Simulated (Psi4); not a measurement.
**B3LYP/def2-SVPD run of C3H4 (propyne)**

What is the vertical singlet–triplet gap of C3H4 (propyne) at B3LYP/def2-SVPD? 

Program for the calculation: Psi4 1.11.

**What was measured.**

NIST CCCBDB quotes, for the gas: dipole moment 0.78 D.

How close the calculation comes is told below.

### 1 The system as given

The species is C3H4 (7 atoms), meant as a singlet with charge 0. As SMILES, `C#CC`. The shape is that of a PBE0-D4/def2-TZVP optimisation.

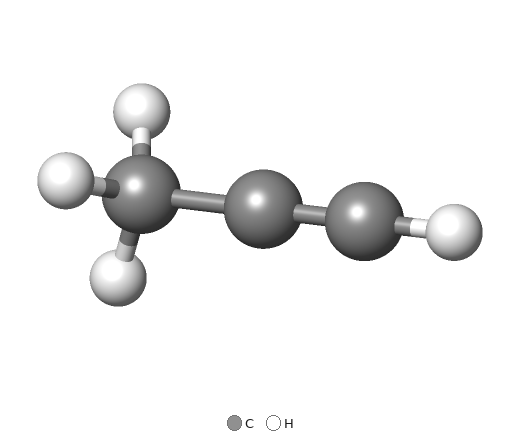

Viewed from a chosen angle; carbon grey, hydrogen white.

### 2 Energy and gradient at B3LYP/def2-SVPD

c3h4_ase.py reads:

```python
import numpy as np
from ase.calculators.psi4 import Psi4
from ase import Atoms

a = Atoms(['C', 'C', 'C', 'H', 'H', 'H', 'H'], positions=[
    [-1.347190, -0.669570, -0.791960],
    [-0.396330, -0.196990, -0.233110],
    [0.752130, 0.373790, 0.442180],
    [-2.190260, -1.088470, -1.287720],
    [1.261230, 1.096880, -0.199350],
    [0.449670, 0.887820, 1.357540],
    [1.470770, -0.403460, 0.712420],
])
calc = Psi4(atoms=a, method='b3lyp', basis='def2-SVPD', memory='2200MB', num_threads=1, charge=0, multiplicity=1, label='psi4-calc')
calc.psi4.set_options({'puream': True, 'e_convergence': 1e-09, 'd_convergence': 1e-08, 'scf_type': 'pk', 'dft_radial_points': 99, 'dft_spherical_points': 590})
a.calc = calc

forces = a.get_forces()
print(f'energy: {a.get_potential_energy():.6f} eV')
print('forces / eV A^-1')
print(np.round(forces, 5))
```

Command:

```console
$ python c3h4_ase.py
```

psi4-calc.dat, shortened:

```text
[...]
  Running in c1 symmetry.
[...]
  Nuclear repulsion =   58.945343781628985
[...]
  Multiplicity = 1
[...]
  Nalpha       = 11
  Nbeta        = 11
[...]
    Number of basis functions: 92
[...]
   @RKS iter   1:  -116.30925586051093   -3.35953e-01   7.37058e-03 ADIIS/DIIS
[...]
   @RKS iter  10:  -116.57644352432240   -9.23706e-12   2.38430e-09 DIIS
[...]
    Orbital Energies [Eh]
    ---------------------
    Doubly Occupied:
       1A    -10.211897     2A    -10.191647     3A    -10.178225
       4A     -0.778936     5A     -0.699984     6A     -0.528410
       7A     -0.461550     8A     -0.438005     9A     -0.438005
      10A     -0.275994    11A     -0.275994
[...]
  @RKS Final Energy:  -116.57644352432240
   => Energetics <=
    Nuclear Repulsion Energy =             58.9453437816289849
    One-Electron Energy =                -271.7984104297790964
    Two-Electron Energy =                 110.5747105207801582
    DFT Exchange-Correlation Energy =     -14.2980873969524609
    Empirical Dispersion Energy =           0.0000000000000000
    VV10 Nonlocal Energy =                  0.0000000000000000
    Total Energy =                       -116.5764435243224000
[...]
 Multipole Moments:
 ------------------------------------------------------------------------------------
     Multipole            Electronic (a.u.)      Nuclear  (a.u.)        Total (a.u.)
 ------------------------------------------------------------------------------------
 L = 1.  Multiply by 2.5417464519 to convert [e a0] to [Debye]
 Dipole X            :         -1.7013552            1.9502263            0.2488712
 Dipole Y            :         -0.8456210            0.9693508            0.1237298
 Dipole Z            :         -1.0003277            1.1466301            0.1463024
 Magnitude           :                                                    0.3140865
[...]
  -Total Gradient:
     Atom            X                  Y                   Z
    ------   -----------------  -----------------  -----------------
       1        0.014289048934     0.007097718871     0.008411026074
       2       -0.013121713768    -0.006520494445    -0.007725318842
       3       -0.000363945130    -0.000182328139    -0.000207272446
       4        0.004886589776     0.002430898095     0.002868816134
       5       -0.002827082939    -0.003583951907     0.002699980082
       6        0.000937620638    -0.002616154047    -0.004520022280
       7       -0.003800466410     0.003374325718    -0.001527188559
[...]
```

Standard output:

```text
energy: -3172.206606 eV
forces / eV A^-1
[[-0.73477 -0.36498 -0.43251]
 [ 0.67475  0.3353   0.39725]
 [ 0.01871  0.00938  0.01066]
 [-0.25128 -0.125   -0.14752]
 [ 0.14537  0.18429 -0.13884]
 [-0.04821  0.13453  0.23243]
 [ 0.19543 -0.17351  0.07853]]
```

Run time: 14 s. Hardware: 1 thread of Intel Xeon 6975P-C (Granite Rapids), shared host; peak memory 1.3 GiB.

### 3 The triplet: a single-point energy at UB3LYP/def2-SVPD

job.inp reads:

```
memory 2200 mb

molecule {
  0 3
  C     -2.54582014    -1.26530392    -1.49658750
  C     -0.74895515    -0.37225715    -0.44051406
  C      1.42131971     0.70636073     0.83559910
  H     -4.13899154    -2.05691019    -2.43343813
  H      2.38337928     2.07280279    -0.37671690
  H      0.84975315     1.67773665     2.56537880
  H      2.77935249    -0.76242890     1.34627869
  units bohr
  symmetry c1
  no_reorient
  no_com
}

set basis def2-SVPD
set reference uks
set puream true
set e_convergence 1e-09
set d_convergence 1e-08
set scf_type pk
set dft_radial_points 99
set dft_spherical_points 590
set maxiter 100

energy('b3lyp')
```

Command:

```console
$ psi4 -n 1 job.inp job.out
```

job.out, shortened:

```text
[...]
  Running in c1 symmetry.
[...]
  Nuclear repulsion =   58.945343807436494
[...]
  Multiplicity = 3
[...]
  Nalpha       = 12
  Nbeta        = 10
[...]
    Number of basis functions: 92
[...]
   @UKS iter   1:  -116.10236404634267   -1.29061e-01   7.07337e-03 ADIIS/DIIS
[...]
   @UKS iter  65:  -116.36406560581324   -4.97380e-12   7.15768e-09 DIIS
[...]
   @S^2 Observed:                2.005912038E+00
[...]
    Orbital Energies [Eh]
    ---------------------
    Alpha Occupied:
       1A    -10.214167     2A    -10.204954     3A    -10.202429
       4A     -0.812550     5A     -0.725833     6A     -0.543055
       7A     -0.471015     8A     -0.452304     9A     -0.440787
      10A     -0.347130    11A     -0.304656    12A     -0.071430
    Alpha Virtual:
      13A      0.014506    14A      0.022744    15A      0.051527
      16A      0.075956    17A      0.108694    18A      0.112842
      19A      0.138112    20A      0.139842    21A      0.146930
      22A      0.175486    23A      0.186232    24A      0.195701
      25A      0.248620    26A      0.250579    27A      0.260851
[...]
  @UKS Final Energy:  -116.36406560581324
   => Energetics <=
    Nuclear Repulsion Energy =             58.9453438074364939
    One-Electron Energy =                -271.3242604706234715
    Two-Electron Energy =                 110.3388353003805946
    DFT Exchange-Correlation Energy =     -14.3239842430068620
    Empirical Dispersion Energy =           0.0000000000000000
    VV10 Nonlocal Energy =                  0.0000000000000000
    Total Energy =                       -116.3640656058132379
[...]
 Multipole Moments:
 ------------------------------------------------------------------------------------
     Multipole            Electronic (a.u.)      Nuclear  (a.u.)        Total (a.u.)
 ------------------------------------------------------------------------------------
 L = 1.  Multiply by 2.5417464519 to convert [e a0] to [Debye]
 Dipole X            :          9.6283760           -9.3672401            0.2611359
 Dipole Y            :          4.7615834           -4.6560017            0.1055817
 Dipole Z            :          5.6235896           -5.5075123            0.1160773
 Magnitude           :                                                    0.3046529
[...]
```

Run time: 85 s. Hardware: 1 thread of Intel Xeon 6975P-C (Granite Rapids), shared host; peak memory 1.3 GiB.

### 4 Outcome

Level: B3LYP/def2-SVPD.

| quantity | value |
| --- | --- |
| singlet: total energy | -116.57644 Eh |
| singlet: dipole moment | 0.80 D |
| singlet: HOMO energy | -7.51 eV |
| singlet: LUMO energy | 0.49 eV |
| singlet: HOMO–LUMO gap | 8.00 eV |
| singlet: largest force on an atom | 0.927 eV/Å |
| triplet: total energy | -116.36407 Eh |
| triplet: dipole moment | 0.77 D |
| triplet: HOMO energy (highest over α and β) | -1.94 eV |
| triplet: ⟨S²⟩ | 2.006 |
| vertical energy of the triplet above the singlet | 5.779 eV |

In words: At this shape the triplet lies 5.78 eV (558 kJ/mol) above the singlet. The largest force (singlet) is 0.93 eV/Å: the shape isn't a stationary point for this species at this level. At B3LYP/def2-SVPD: The measured dipole moment is 0.78 D (NIST CCCBDB); the computed value is 0.02 D (2.3 %) too high.
